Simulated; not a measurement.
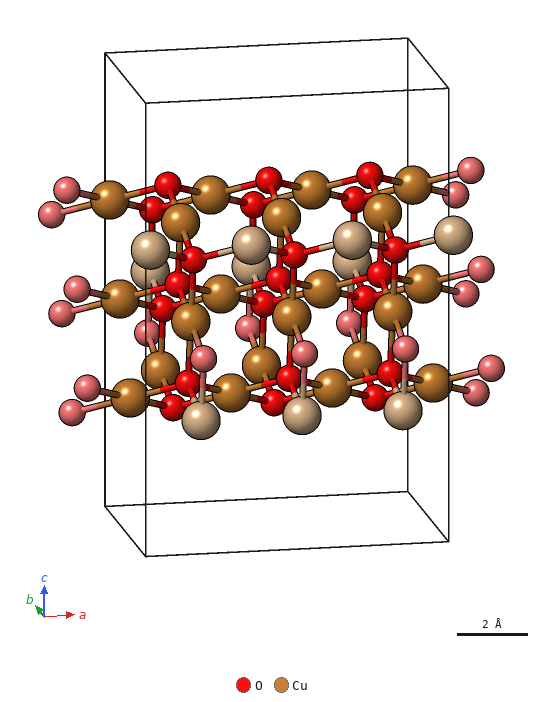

Fig. 1: The input geometry (ball-and-stick view of the 3 × 1 repeat of the cell, with the vacuum cut short, seen slightly off an axis; neighbours outside the cell are drawn fainter). An atom can appear more than once, as a periodic image.

Geometry relaxation of CuO (part 1 of 3)

The run: geometry relaxation of CuO (slab, 12 atoms in the cell). Method and program: DFT PBE, scalar-relativistic, plane waves, PAW, no spin polarisation.

The structure derives from an entry of the Crystallography Open Database.

## The input
```yaml
crystal:
  lattice:
    - [2.9487853379, 0.0, 0.0]
    - [-0.006561544, 5.9349027735, 0.0]
    - [0.0, 0.0, 21.3987808374]
  atoms:
    - { symbol: O, position: [0.4973839935, 0.5584505446, 0.3504872571] }
    - { symbol: Cu, position: [0.996960013, 0.3701651887, 0.3803977331] }
    - { symbol: Cu, position: [0.496960013, 0.8701651887, 0.3803977331] }
    - { symbol: O, position: [0.4965360325, 0.1818798327, 0.4103082091] }
    - { symbol: O, position: [0.4953573355, 0.8052273371, 0.470089524] }
    - { symbol: Cu, position: [0.994933355, 0.6169419811, 0.5] }
    - { symbol: Cu, position: [0.494933355, 0.1169419811, 0.5] }
    - { symbol: O, position: [0.4945093745, 0.4286566252, 0.529910476] }
    - { symbol: O, position: [0.4933306775, 0.0520041295, 0.5896917909] }
    - { symbol: Cu, position: [0.992906697, 0.8637187736, 0.6196022669] }
    - { symbol: Cu, position: [0.492906697, 0.3637187736, 0.6196022669] }
    - { symbol: O, position: [0.4924827164, 0.6754334176, 0.6495127429] }
basis:
  ecutwfc: 420
kpoints:
  mp_grid: { grid: [12, 6, 1] }
hamiltonian:
  xc: pbe
scf:
  occupations: { method: gaussian, width: 0.1 }
output:
  forces: true
  eigenvalues: true
  write_density: true
  write_potential: true
  elf: true
  volumetric_format: npy
relax:
  adjacent_minimum: "off"
  f_tol: 0.02
  max_steps: 60
efield:
  axis: 3
  dipole_correction: true
```

Command:
```bash
dft run input.yaml --threads 1 --pin off --max-ram 2560MiB --backend cpu --events-out ev --progress --plain --runs-dir out
```

## The program's output
```
Engine: dft, aarch64-unknown-linux-gnu
Pseudopotentials: kind: paw
Pseudopotential: O, paw, valence charge 6, recommended cutoff 420 eV (normal), O.paw
Pseudopotential: Cu, paw, valence charge 19, recommended cutoff 420 eV (normal), Cu.paw
Functional definition: PBE
  parameter kappa = 0.804
  parameter beta = 0.06672455060314922
  exchange = pbe_x(kappa = kappa, mu = beta*pi^2/3)
  correlation = pbe_c(beta = beta)
Crystal: 12 atoms, lattice volume = 374.495 Å³
Basis set: ecut = 420 eV, 7245 PW (Γ), exchange–correlation on 40×80×288 points (8 copies of the dense FFT grid, shifted against one another)
Bands: 90, of which v1, the nominal top of the filled ones, is band 75 counted from 1 (74 counted from 0)
Symmetry: 1 space group operations
k-points: 38 of 72 (time reversal used)
Non-local potential: O, projectors of the file, l = 0: 2, l = 1: 2, l = 2: 1
Non-local potential: Cu, projectors of the file, l = 0: 3, l = 1: 2, l = 2: 3, l = 3: 1
PAW form: soft (Blöchl's): semilocal exchange-correlation on the pseudo side does not see the compensation charge
PAW one-centre angular grid: O, 110 points (default); XC on 64 Gauss nodes
PAW one-centre angular grid: Cu, 590 points (default); XC on 64 Gauss nodes
Initial density: superposition of atomic densities (neutral atoms: chi_scale 0, normalization atom), corrected by the library's trained network
Initial wavefunctions: pseudopotential atomic-orbital guess
Functional: x = pbe(κ = 0.804, μ = 0.2195149727645171), c = pbe(β = 0.06672455060314922)
SCF iter   1: F=—  HF=-43145.966827 eV  |F-HF|=—  |Δ(HF+E_count)|=         —  Δρ=3.86e-3  dr2=3.93e-2  ethr=1.77e-3  p=-0.000 e·Å  D=-5.99e-12 V/Å  ΔV_dip=0.00 eV  dr2_dipole=2.97e-8  V_vac-E_F(+/−)=5.70/5.70 eV  ⟨swp⟩=6.5  Hψ=13394  notcnv=0  defer=97
efield: sawtooth ramp at fractional position 0.9500 (placed from the atoms, in the widest stretch of the axis that holds none; the zero of the levels goes with the place), width 0.1000; the density the first Hamiltonian is built on has a dipole p = -0.000 e·Å; the dipole correction subtracts the counter field D = -5.99e-12 V/Å, which shifts the + side's vacuum level by +0.00 eV against the − side's; the planar-averaged density in the ramp window peaks in size at 3.6e-5 e/Å³
preconditioner: auto → LDOS  [metal: Δε(μ)=0.006 eV  Ē_g=9.587 eV  σ=0.100 eV  W_gap=0.04  n_scr=72 (ndim 8)  ℏωp=19.4 eV  f_vac=0.612  D(μ)=9.52/eV (n_scr^D=48)  β→1.0]
SCF iter   2: F=—  HF=-43145.973486 eV  |F-HF|=—  |Δ(HF+E_count)|=   6.66e-3  Δρ=1.29e-3  dr2=5.18e-3  ethr=2.62e-5  p=-0.000 e·Å  D=-8.56e-6 V/Å  ΔV_dip=0.00 eV  dr2_dipole=1.05e-7  V_vac-E_F(+/−)=5.56/5.56 eV  ⟨swp⟩=2.0  Hψ=5873  notcnv=0  defer=242
SCF iter   3: F=—  HF=-43145.974938 eV  |F-HF|=—  |Δ(HF+E_count)|=   1.45e-3  Δρ=1.92e-3  dr2=1.13e-2  ethr=3.45e-6  p=-0.000 e·Å  D=-2.76e-7 V/Å  ΔV_dip=0.00 eV  dr2_dipole=6.82e-8  V_vac-E_F(+/−)=5.57/5.57 eV  ⟨swp⟩=2.0  Hψ=5425  notcnv=0  defer=242
SCF iter   4: F=—  HF=-43145.973981 eV  |F-HF|=—  |Δ(HF+E_count)|=   9.57e-4  Δρ=5.85e-4  dr2=1.22e-3  ethr=3.45e-6  p=0.000 e·Å  D=5.70e-7 V/Å  ΔV_dip=-0.00 eV  dr2_dipole=1.36e-10  V_vac-E_F(+/−)=5.56/5.56 eV  ⟨swp⟩=2.0  Hψ=3966  notcnv=0  defer=242
SCF iter   5: F=—  HF=-43145.974251 eV  |F-HF|=—  |Δ(HF+E_count)|=   2.70e-4  Δρ=4.50e-4  dr2=5.07e-4  ethr=8.15e-7  p=-0.000 e·Å  D=-2.84e-6 V/Å  ΔV_dip=0.00 eV  dr2_dipole=3.69e-9  V_vac-E_F(+/−)=5.56/5.56 eV  ⟨swp⟩=2.4  Hψ=4719  notcnv=0  defer=242
SCF iter   6: F=—  HF=-43145.974198 eV  |F-HF|=—  |Δ(HF+E_count)|=   5.33e-5  Δρ=1.52e-4  dr2=6.28e-5  ethr=3.38e-7  p=0.000 e·Å  D=4.51e-7 V/Å  ΔV_dip=-0.00 eV  dr2_dipole=1.18e-8  V_vac-E_F(+/−)=5.56/5.56 eV  ⟨swp⟩=2.1  Hψ=4408  notcnv=0  defer=242
SCF iter   7: F=—  HF=-43145.974209 eV  |F-HF|=—  |Δ(HF+E_count)|=   1.15e-5  Δρ=7.25e-5  dr2=1.87e-5  ethr=4.19e-8  p=-0.000 e·Å  D=-5.07e-7 V/Å  ΔV_dip=0.00 eV  dr2_dipole=1.95e-10  V_vac-E_F(+/−)=5.56/5.56 eV  ⟨swp⟩=2.0  Hψ=4287  notcnv=0  defer=242
SCF iter   8: F=-43145.974214 eV  HF=-43145.974212 eV  |F-HF|=2.06e-6  |Δ(HF+E_count)|=   3.12e-6  Δρ=4.28e-5  dr2=5.68e-6  ethr=6.67e-9  p=0.000 e·Å  D=1.38e-7 V/Å  ΔV_dip=-0.00 eV  dr2_dipole=2.56e-9  V_vac-E_F(+/−)=5.56/5.56 eV  ⟨swp⟩=20.7  Hψ=33957  notcnv=0
SCF 1 converged in 8 iterations: F = -43145.974214 eV  dr2 = 5.68e-6
  Residual-converged pass: ⟨swp⟩=1.0  Hψ=3572  notcnv=0  max |occ|·‖R‖ = 7.1e-9 eV (tolerance 1.0e-8 eV)  dr2=5.68e-6  dr2_onsite=1.37e-6  max |Δocc| = 2.5e-11
  greatest PAW one-centre occupation: 1.000 electrons in one spin orbital (limit 2), on the Cu atom at site 10 (counted from 0), in its partial waves of l = 0
relax step   1: F+E_penalty+E_count = -43145.97421435 eV  Δ(F+E_penalty+E_count) = +0.000e0 eV  max|allowed force component| = 1.000e0 eV/Å  Δτ_max = 0.0000 Å  (8 SCF iters, dr2 threshold 1.00e-5 eV, accepted)
Initial density: handed on by an earlier stage of this run
Initial wavefunctions: those handed on with the density
iter 1 solved again at ethr=3.43e-5 eV; its pass at ethr=3.10e-3 eV (dr2=5.15e-2 eV) is discarded
SCF iter   1: F=—  HF=-43146.175519 eV  |F-HF|=—  |Δ(HF+E_count)|=         —  Δρ=4.64e-3  dr2=4.95e-2  ethr=3.43e-5  p=0.000 e·Å  D=1.38e-7 V/Å  ΔV_dip=-0.00 eV  dr2_dipole=4.46e-9  V_vac-E_F(+/−)=5.56/5.56 eV  ⟨swp⟩=1.8  Hψ=9885  notcnv=0  defer=268
efield: sawtooth ramp at fractional position 0.9500 (handed on by an earlier solve), width 0.1000; the density the first Hamiltonian is built on has a dipole p = 0.000 e·Å; the dipole correction subtracts the counter field D = 1.38e-7 V/Å, which shifts the + side's vacuum level by -0.00 eV against the − side's; the planar-averaged density in the ramp window peaks in size at 4.3e-6 e/Å³
preconditioner: auto → LDOS  [metal: Δε(μ)=0.012 eV  Ē_g=9.625 eV  σ=0.100 eV  W_gap=0.07  n_scr=72 (ndim 8)  ℏωp=19.4 eV  f_vac=0.614  D(μ)=9.51/eV (n_scr^D=48)  β→1.0]
SCF iter   2: F=—  HF=-43146.165044 eV  |F-HF|=—  |Δ(HF+E_count)|=   1.05e-2  Δρ=1.98e-3  dr2=1.36e-2  ethr=3.30e-5  p=0.000 e·Å  D=1.35e-5 V/Å  ΔV_dip=-0.00 eV  dr2_dipole=6.34e-7  V_vac-E_F(+/−)=5.52/5.52 eV  ⟨swp⟩=2.0  Hψ=5614  notcnv=0  defer=268
SCF iter   3: F=—  HF=-43146.163457 eV  |F-HF|=—  |Δ(HF+E_count)|=   1.59e-3  Δρ=1.73e-3  dr2=8.79e-3  ethr=9.04e-6  p=0.000 e·Å  D=1.45e-6 V/Å  ΔV_dip=-0.00 eV  dr2_dipole=2.22e-7  V_vac-E_F(+/−)=5.50/5.50 eV  ⟨swp⟩=2.0  Hψ=5058  notcnv=0  defer=268
SCF iter   4: F=—  HF=-43146.163067 eV  |F-HF|=—  |Δ(HF+E_count)|=   3.90e-4  Δρ=7.40e-4  dr2=1.84e-3  ethr=5.86e-6  p=-0.000 e·Å  D=-7.83e-6 V/Å  ΔV_dip=0.00 eV  dr2_dipole=5.18e-8  V_vac-E_F(+/−)=5.50/5.50 eV  ⟨swp⟩=1.0  Hψ=3229  notcnv=0  defer=268
SCF iter   5: F=—  HF=-43146.163068 eV  |F-HF|=—  |Δ(HF+E_count)|=   8.41e-7  Δρ=5.08e-4  dr2=8.11e-4  ethr=1.23e-6  p=0.000 e·Å  D=1.40e-6 V/Å  ΔV_dip=-0.00 eV  dr2_dipole=1.78e-7  V_vac-E_F(+/−)=5.50/5.50 eV  ⟨swp⟩=2.0  Hψ=3835  notcnv=0  defer=268
SCF iter   6: F=—  HF=-43146.163097 eV  |F-HF|=—  |Δ(HF+E_count)|=   2.92e-5  Δρ=1.65e-4  dr2=9.61e-5  ethr=5.41e-7  p=-0.000 e·Å  D=-2.12e-6 V/Å  ΔV_dip=0.00 eV  dr2_dipole=1.10e-9  V_vac-E_F(+/−)=5.50/5.50 eV  ⟨swp⟩=1.5  Hψ=3262  notcnv=0  defer=268
SCF iter   7: F=-43146.163105 eV  HF=-43146.163117 eV  |F-HF|=1.20e-5  |Δ(HF+E_count)|=   1.98e-5  Δρ=9.22e-5  dr2=2.55e-5  ethr=4.17e-8  p=0.000 e·Å  D=1.97e-6 V/Å  ΔV_dip=-0.00 eV  dr2_dipole=2.17e-8  V_vac-E_F(+/−)=5.50/5.50 eV  ⟨swp⟩=20.3  Hψ=36052  notcnv=0
SCF 2 converged in 7 iterations: F = -43146.163105 eV  dr2 = 2.55e-5
relax step   2: F+E_penalty+E_count = -43146.16310463 eV  Δ(F+E_penalty+E_count) = -1.889e-1 eV  max|allowed force component| = 6.435e-1 eV/Å  Δτ_max = 0.0387 Å  (7 SCF iters, dr2 threshold 6.25e-5 eV, accepted)
iter 1 solved again at ethr=3.41e-4 eV; its pass at ethr=3.10e-3 eV (dr2=5.11e-1 eV) is discarded
SCF iter   1: F=—  HF=-43146.496907 eV  |F-HF|=—  |Δ(HF+E_count)|=         —  Δρ=1.41e-2  dr2=4.99e-1  ethr=3.41e-4  p=0.000 e·Å  D=1.97e-6 V/Å  ΔV_dip=-0.00 eV  dr2_dipole=8.80e-8  V_vac-E_F(+/−)=5.53/5.53 eV  ⟨swp⟩=1.0  Hψ=11988  notcnv=0  defer=244
efield: sawtooth ramp at fractional position 0.9500 (handed on by an earlier solve), width 0.1000; the density the first Hamiltonian is built on has a dipole p = 0.000 e·Å; the dipole correction subtracts the counter field D = 1.97e-6 V/Å, which shifts the + side's vacuum level by -0.00 eV against the − side's; the planar-averaged density in the ramp window peaks in size at 1.6e-6 e/Å³
preconditioner: auto → LDOS  [metal: Δε(μ)=0.017 eV  Ē_g=9.705 eV  σ=0.100 eV  W_gap=0.10  n_scr=72 (ndim 8)  ℏωp=19.4 eV  f_vac=0.617  D(μ)=9.56/eV (n_scr^D=48)  β→1.0]
SCF iter   2: F=—  HF=-43146.400986 eV  |F-HF|=—  |Δ(HF+E_count)|=   9.59e-2  Δρ=6.03e-3  dr2=9.80e-2  ethr=3.33e-4  p=0.000 e·Å  D=2.20e-5 V/Å  ΔV_dip=-0.00 eV  dr2_dipole=4.33e-6  V_vac-E_F(+/−)=5.40/5.40 eV  ⟨swp⟩=2.3  Hψ=5570  notcnv=0  defer=244
SCF iter   3: F=—  HF=-43146.394429 eV  |F-HF|=—  |Δ(HF+E_count)|=   6.56e-3  Δρ=6.75e-3  dr2=1.32e-1  ethr=6.53e-5  p=0.000 e·Å  D=1.37e-5 V/Å  ΔV_dip=-0.00 eV  dr2_dipole=1.37e-6  V_vac-E_F(+/−)=5.36/5.36 eV  ⟨swp⟩=2.1  Hψ=6175  notcnv=0  defer=247
SCF iter   4: F=—  HF=-43146.389740 eV  |F-HF|=—  |Δ(HF+E_count)|=   4.69e-3  Δρ=4.51e-3  dr2=6.04e-2  ethr=6.53e-5  p=-0.000 e·Å  D=-3.35e-7 V/Å  ΔV_dip=0.00 eV  dr2_dipole=1.02e-8  V_vac-E_F(+/−)=5.35/5.35 eV  ⟨swp⟩=1.1  Hψ=3657  notcnv=0  defer=253
SCF iter   5: F=—  HF=-43146.385098 eV  |F-HF|=—  |Δ(HF+E_count)|=   4.64e-3  Δρ=2.00e-3  dr2=1.24e-2  ethr=4.03e-5  p=-0.000 e·Å  D=-2.95e-6 V/Å  ΔV_dip=0.00 eV  dr2_dipole=3.90e-7  V_vac-E_F(+/−)=5.36/5.36 eV  ⟨swp⟩=1.0  Hψ=3263  notcnv=0  defer=253
SCF iter   6: F=—  HF=-43146.384284 eV  |F-HF|=—  |Δ(HF+E_count)|=   8.13e-4  Δρ=5.57e-4  dr2=1.07e-3  ethr=8.24e-6  p=0.000 e·Å  D=3.75e-6 V/Å  ΔV_dip=-0.00 eV  dr2_dipole=2.54e-7  V_vac-E_F(+/−)=5.36/5.36 eV  ⟨swp⟩=1.7  Hψ=3609  notcnv=0  defer=260
SCF iter   7: F=—  HF=-43146.384309 eV  |F-HF|=—  |Δ(HF+E_count)|=   2.49e-5  Δρ=3.66e-4  dr2=4.10e-4  ethr=7.11e-7  p=0.000 e·Å  D=3.77e-6 V/Å  ΔV_dip=-0.00 eV  dr2_dipole=1.23e-11  V_vac-E_F(+/−)=5.37/5.37 eV  ⟨swp⟩=2.0  Hψ=4432  notcnv=0  defer=260
SCF iter   8: F=—  HF=-43146.384337 eV  |F-HF|=—  |Δ(HF+E_count)|=   2.72e-5  Δρ=1.73e-4  dr2=9.80e-5  ethr=2.73e-7  p=-0.000 e·Å  D=-7.52e-7 V/Å  ΔV_dip=0.00 eV  dr2_dipole=6.74e-11  V_vac-E_F(+/−)=5.37/5.37 eV  ⟨swp⟩=2.3  Hψ=4371  notcnv=0  defer=260
SCF iter   9: F=-43146.384425 eV  HF=-43146.384417 eV  |F-HF|=7.77e-6  |Δ(HF+E_count)|=   8.03e-5  Δρ=7.16e-5  dr2=1.65e-5  ethr=1.73e-8  p=0.000 e·Å  D=9.32e-7 V/Å  ΔV_dip=-0.00 eV  dr2_dipole=2.96e-8  V_vac-E_F(+/−)=5.37/5.37 eV  ⟨swp⟩=19.7  Hψ=32089  notcnv=0
SCF 3 converged in 9 iterations: F = -43146.384425 eV  dr2 = 1.65e-5
  greatest PAW one-centre occupation: 1.000 electrons in one spin orbital (limit 2), on the Cu atom at site 2 (counted from 0), in its partial waves of l = 0
relax step   3: F+E_penalty+E_count = -43146.38442462 eV  Δ(F+E_penalty+E_count) = -2.213e-1 eV  max|allowed force component| = 4.358e-1 eV/Å  Δτ_max = 0.1291 Å  (9 SCF iters, dr2 threshold 2.59e-5 eV, accepted)
```

Time and hardware: a run of the PBE relaxation behind this (12 atoms in its input) needed 17 min (wall time) on one thread of Arm Neoverse V1, with a peak memory of 1.1 GiB. The host was shared, and the program was a development build.
